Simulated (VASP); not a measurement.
# Gap of ZrSe2, level by level, part 3 of 6

Which functional reproduces the measured band gap of ZrSe2, and what does it cost? LASPH is on for some levels and off for others; the table marks which. The start is a computed cell from the Materials Project.

VASP 6.6.1, plane waves and PAW; the level of theory is named at each step.

Still holding for the runs below: Spin-orbit coupling is off here; it would split degenerate levels.

So far, least gap on mesh and path (eV): step 2 (bands, level LDA, k 4×4×2) 0.289; step 3 (bands, level PBEsol, k 4×4×2) 0.330; step 4 (bands, level PBE, k 4×4×2) 0.391; step 5 (bands, level TB-mBJ, k 4×4×2) 0.906.

## 6. Starting orbitals for the hybrid

This step: PBE; plane waves and PAW (Zr_sv, Se) (VASP 6.6.1).

A hybrid converges badly from random orbitals, so a cheap semilocal run writes a WAVECAR on the same mesh first.

Input file INCAR:

```
SYSTEM = ZrSe2
PREC = Accurate
ENCUT = 400
EDIFF = 1E-05
NELM = 100
ISMEAR = 0
SIGMA = 0.02
LREAL = .FALSE.
ALGO = Normal
GGA = PE
NBANDS = 18
LORBIT = 11
LWAVE = .TRUE.
LCHARG = .FALSE.
KPAR = 4
```

Input file POSCAR:

```
ZrSe2
1.0
    3.8111525102      0.0000000000      0.0000000000
   -1.9055762551      3.3005548915      0.0000000000
    0.0000000000      0.0000000000      6.3999068900
Zr Se
1 2
Direct
    0.0000000000      0.0000000000      0.0000000000
    0.6666666700      0.3333333300      0.7558824100
    0.3333333300      0.6666666700      0.2441175900
```

Input file KPOINTS:

```
Automatic mesh
0
Gamma
4 4 2
0 0 0
```

Potentials, in the order of the species: Zr_sv and Se (PBE family, release 64).

Run with:

```console
$ mpirun -np 4 vasp_std
```

Numbers of over 12 decimals in the logs are rounded to 6 here.

The program printed:

```text
[... set-up lines as in an earlier step ...]
 entering main loop
       N       E                     dE             d eps       ncg     rms          rms(c)
DAV:   1     0.135775269199E+03    0.13578E+03   -0.10207E+04   296   0.995E+02
DAV:   2    -0.138191644869E+02   -0.14959E+03   -0.14639E+03   378   0.244E+02
DAV:   3    -0.210968007585E+02   -0.72776E+01   -0.72551E+01   472   0.503E+01
DAV:   4    -0.212164898447E+02   -0.11969E+00   -0.11959E+00   410   0.603E+00
DAV:   5    -0.212203203194E+02   -0.38305E-02   -0.38293E-02   392   0.766E-01    0.128E+01
DAV:   6    -0.195362441785E+02    0.16841E+01   -0.52740E+00   326   0.130E+01    0.508E+00
DAV:   7    -0.194802367982E+02    0.56007E-01   -0.45308E-01   394   0.368E+00    0.248E+00
DAV:   8    -0.194781796652E+02    0.20571E-02   -0.88788E-02   360   0.172E+00    0.464E-01
DAV:   9    -0.194793996486E+02   -0.12200E-02   -0.90394E-03   344   0.635E-01    0.241E-01
DAV:  10    -0.194797109370E+02   -0.31129E-03   -0.10155E-03   378   0.236E-01    0.730E-02
DAV:  11    -0.194797215262E+02   -0.10589E-04   -0.48636E-05   382   0.417E-02    0.269E-02
DAV:  12    -0.194797384146E+02   -0.16888E-04   -0.35524E-05   316   0.347E-02    0.952E-03
DAV:  13    -0.194797403634E+02   -0.19487E-05   -0.14508E-06   190   0.658E-03
   1 F= -.19479740E+02 E0= -.19479740E+02  d E =-.922014E-32
 writing wavefunctions
```

Run time: 2.6 s. Hardware: 4 MPI ranks of Intel Xeon 6975P-C (Granite Rapids), shared host; peak memory 0.65 GiB.

Parts of OUTCAR (step 6):

```text
   k-points           NKPTS =      8   k-points in BZ     NKDIM =      8   number of bands    NBANDS=     18

   NELECT =      24.0000    total number of electrons

 E-fermi :   3.9842

 k-point     1 :       0.0000    0.0000    0.0000
  band No.  band energies     occupation
    ...
      8       1.2098      2.00000
      9       1.2098      2.00000
     10       3.7035      2.00000
     11       3.8211      2.00000
     12       3.8211      2.00000
     13       4.8754      0.00000
     14       4.8754      0.00000
     15       5.3707      0.00000
     16       8.1679      0.00000
     17       8.1679      0.00000
    ...

  Total        0.4780581      0.4780581      0.5812271     -0.0000000      0.0000000      0.0000000
  in kB        9.5142456      9.5142456     11.5674991     -0.0000000      0.0000000      0.0000000
  external PRESSURE =      10.1986634 kB  Pullay stress =       0.0000000 kB

 POSITION                                       TOTAL-FORCE (eV/Angst)
 -----------------------------------------------------------------------------------
      0.00000      0.00000      0.00000         0.000000      0.000000      0.000000
      1.90558      1.10018      4.83758        -0.000000      0.000000     -0.092022
     -0.00000      2.20037      1.56233        -0.000000      0.000000      0.092022
 -----------------------------------------------------------------------------------
    total drift:                                0.000000      0.000000      0.000000

  FREE ENERGIE OF THE ION-ELECTRON SYSTEM (eV)
  ---------------------------------------------------
  free  energy   TOTEN  =       -19.4797403634 eV

  energy  without entropy=      -19.4797403634  energy(sigma->0) =      -19.47974036

[... 7 parts as in an earlier step ...]

[... 9 further parts left out ...]
```

The gap is read on the k-mesh alone, so it is an upper bound where the band edges lie off the mesh.

A gap read on the k-mesh alone can miss the band edges.

This step gave:

* SCF cycles: 13
* bands: 18
* Fermi energy: 3.984 eV
* pressure: 1.020 GPa
* gap on the k-mesh: 0.3913 eV
* least direct gap on the k-mesh: 1.054 eV

Force by atom:

| atom | x (eV/Å) | y (eV/Å) | z (eV/Å) | size |
| --- | --- | --- | --- | --- |
| Zr1 | 0.0000 | 0.0000 | 0.0000 | 0.0000 |
| Se2 | 0.0000 | 0.0000 | -0.0920 | 0.0920 |
| Se3 | 0.0000 | 0.0000 | 0.0920 | 0.0920 |

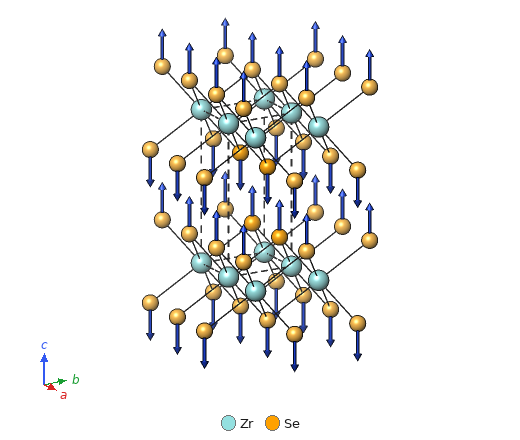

Force as arrows, the longest 0.0920 eV/Å. 2×1×1 cells are drawn. Some periodic images of atoms are drawn too.

## 7. Bands with HSE06, k 4×4×2

This step: HSE06; plane waves and PAW (Zr_sv, Se) (VASP 6.6.1).

HSE06 mixes in a quarter of exact exchange at short range, at far higher cost; in semiconductors this cures much of the gap error, while metals seldom gain.

Input file INCAR:

```
SYSTEM = ZrSe2
PREC = Accurate
ENCUT = 400
EDIFF = 1E-06
NELM = 100
ISMEAR = 0
SIGMA = 0.02
LREAL = .FALSE.
ALGO = Normal
LHFCALC = .TRUE.
AEXX = 0.25
GGA = PE
HFSCREEN = 0.2
LASPH = .TRUE.
NBANDS = 18
PRECFOCK = Fast
LORBIT = 11
LWAVE = .FALSE.
LCHARG = .FALSE.
KPAR = 4
```

POSCAR is that of step 6.

KPOINTS is that of step 6.

Input file KPOINTS_OPT:

```
Line mode
6
Line-mode
Reciprocal
  0.00000000   0.00000000   0.00000000 GAMMA
  0.50000000   0.00000000   0.00000000 M

  0.50000000   0.00000000   0.00000000 M
  0.33333333   0.33333333   0.00000000 K

  0.33333333   0.33333333   0.00000000 K
  0.00000000   0.00000000   0.00000000 GAMMA

  0.00000000   0.00000000   0.00000000 GAMMA
  0.00000000   0.00000000   0.50000000 A

  0.00000000   0.00000000   0.50000000 A
  0.50000000   0.00000000   0.50000000 L

  0.50000000   0.00000000   0.50000000 L
  0.33333333   0.33333333   0.50000000 H

  0.33333333   0.33333333   0.50000000 H
  0.00000000   0.00000000   0.50000000 A

  0.50000000   0.00000000   0.50000000 L
  0.50000000   0.00000000   0.00000000 M

  0.33333333   0.33333333   0.00000000 K
  0.33333333   0.33333333   0.50000000 H
```

The WAVECAR or CHGCAR of an earlier step is read.

Run with:

```console
$ mpirun -np 4 vasp_std
```

The program printed:

```text
[banner, memory and clock lines left out]
running    4 mpi-ranks, on    1 nodes
[...]
LDA part: xc-table for (Slater+PW92), standard interpolation
 found WAVECAR, reading the header
 POSCAR, INCAR and KPOINTS ok, starting setup
[...]
reading WAVECAR
 the WAVECAR file was read successfully
 initial charge from wavefunction
 entering main loop
       N       E                     dE             d eps       ncg     rms          rms(c)
DAV:   1    -0.233805765667E+02   -0.23381E+02   -0.11552E+00   304   0.619E+00    0.293E+00
DAV:   2    -0.233420082230E+02    0.38568E-01   -0.93000E-02   306   0.230E+00    0.179E+00
DAV:   3    -0.233419295022E+02    0.78721E-04   -0.38824E-02   324   0.107E+00    0.109E+00
DAV:   4    -0.233418070131E+02    0.12249E-03   -0.29937E-03   386   0.356E-01    0.604E-01
DAV:   5    -0.233412881736E+02    0.51884E-03   -0.17292E-03   310   0.219E-01    0.306E-01
DAV:   6    -0.233413086926E+02   -0.20519E-04   -0.33365E-04   326   0.929E-02    0.154E-01
[...]
DAV:   9    -0.233412779182E+02    0.23712E-06   -0.19006E-06   256   0.111E-02
   1 F= -.23341278E+02 E0= -.23341278E+02  d E =-.346302E-35
 Start KPOINTS_OPT (optional k-point list driver)
k-point batch [1-8\54]
       N       E                     dE             ncg
DAV:   1    -0.784967643850E+03   -0.42742E+04      288
DAV:   2    -0.217090502285E+04   -0.13859E+04      362
DAV:   3    -0.229791592322E+04   -0.12701E+03      492
DAV:   4    -0.230223905076E+04   -0.43231E+01      382
DAV:   5    -0.230237083309E+04   -0.13178E+00      448
DAV:   6    -0.230237519747E+04   -0.43644E-02      448
DAV:   7    -0.230237529752E+04   -0.10006E-03      450
DAV:   8    -0.230237530007E+04   -0.25491E-05      306
DAV:   9    -0.230237530015E+04   -0.79016E-07      324
[...]
k-point batch [49-54\54]
       N       E                     dE             ncg
DAV:   1     0.697648423720E+03   -0.53159E+04      224
DAV:   2    -0.287706930075E+03   -0.98536E+03      252
DAV:   3    -0.360271658354E+03   -0.72565E+02      346
DAV:   4    -0.362726237845E+03   -0.24546E+01      288
DAV:   5    -0.362799217781E+03   -0.72980E-01      304
DAV:   6    -0.362801756098E+03   -0.25383E-02      328
DAV:   7    -0.362801803164E+03   -0.47066E-04      312
DAV:   8    -0.362801803964E+03   -0.79958E-06      240
```

Elapsed: 1.7 min, on 4 MPI ranks; peak memory 1.2 GiB; 6.6 min of CPU time.

From OUTCAR (step 7):

```text
 POSITION                                       TOTAL-FORCE (eV/Angst)
 -----------------------------------------------------------------------------------
      0.00000      0.00000      0.00000         0.000000      0.000000      0.000000
      1.90558      1.10018      4.83758        -0.000000      0.000000      0.161612
     -0.00000      2.20037      1.56233        -0.000000      0.000000     -0.161612
 -----------------------------------------------------------------------------------
    total drift:                               -0.000000      0.000000      0.000000

  FREE ENERGIE OF THE ION-ELECTRON SYSTEM (eV)
  ---------------------------------------------------
  free  energy   TOTEN  =       -23.3412779182 eV

  energy  without entropy=      -23.3412779182  energy(sigma->0) =      -23.34127792

[... 1 part as in an earlier step ...]

[... 2 further parts left out ...]
[key lines of the parts left out:]
E-fermi :   3.4926
```

The k-mesh is coarse for exact exchange; levels may shift by about 0.1 eV on a finer one.

Electronic bands along the path, in eV, zero at the valence-band top; v1 is the highest filled band, c1 the lowest empty one:

| point | v4 | v3 | v2 | v1 | c1 | c2 | c3 | c4 |
| --- | --- | --- | --- | --- | --- | --- | --- | --- |
| Γ | -2.90 | -0.11 | 0.00 | 0.00 | 1.89 | 1.89 | 2.47 | 5.24 |
| M | -2.78 | -2.70 | -2.14 | -1.39 | 1.31 | 3.51 | 3.88 | 5.80 |
| K | -3.78 | -2.43 | -2.43 | -1.98 | 2.62 | 3.53 | 3.53 | 4.97 |
| Γ | -2.90 | -0.11 | 0.00 | 0.00 | 1.89 | 1.89 | 2.47 | 5.24 |
| A | -2.87 | -1.98 | -0.12 | -0.12 | 1.87 | 1.87 | 2.85 | 5.56 |
| L | -2.83 | -2.70 | -1.15 | -1.14 | 1.14 | 3.50 | 3.87 | 5.46 |
| H | -3.66 | -2.45 | -2.17 | -2.17 | 2.69 | 3.18 | 3.18 | 5.67 |
| A | -2.87 | -1.98 | -0.12 | -0.12 | 1.87 | 1.87 | 2.85 | 5.56 |
| jump to L | -2.83 | -2.70 | -1.15 | -1.14 | 1.14 | 3.50 | 3.87 | 5.46 |
| M | -2.78 | -2.70 | -2.14 | -1.39 | 1.31 | 3.51 | 3.88 | 5.80 |
| jump to K | -3.78 | -2.43 | -2.43 | -1.98 | 2.62 | 3.53 | 3.53 | 4.97 |
| H | -3.66 | -2.45 | -2.17 | -2.17 | 2.69 | 3.18 | 3.18 | 5.67 |

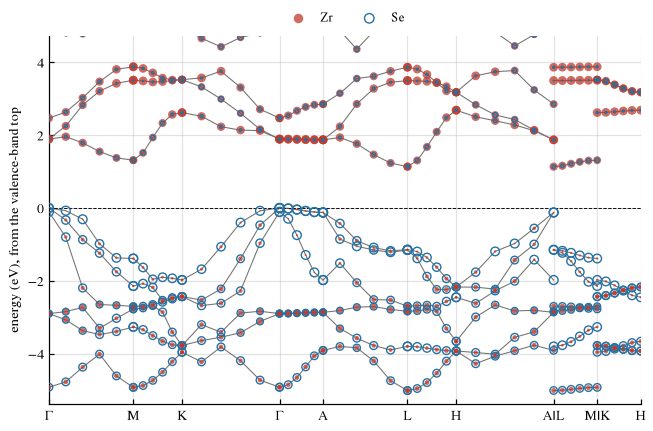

Electronic bands along the path; dots are coloured as in the legend, and their area grows with the weight.

The gap is 1.14 eV, indirect, from Γ to L. Against LDA that is +0.85 eV; this run took 7.9 times the core time, on fewer points of the path. The gap lies -0.06 eV from the measured 1.20 eV.

[end of part 3 of 6]

[Lines on the potential files, build, host, timing and source positions are cut from VASP's logs without a mark.]

[Logs are printed without paths, hosts, clocks, repeated set-up lines and the standing remarks that a program may print on its own settings, such as how far it seeks lower states.]

[Hosts, paths, dates, database ids (printed as entryN), source tags and the programs' standing remarks are cut or masked in the printed files.]

[A measured line is paired with the nearest computed mode of its activity, which favours agreement.]

[In band tables of VASP the shares of atoms and orbitals are scaled to a sum of 1 inside the atoms' spheres.]
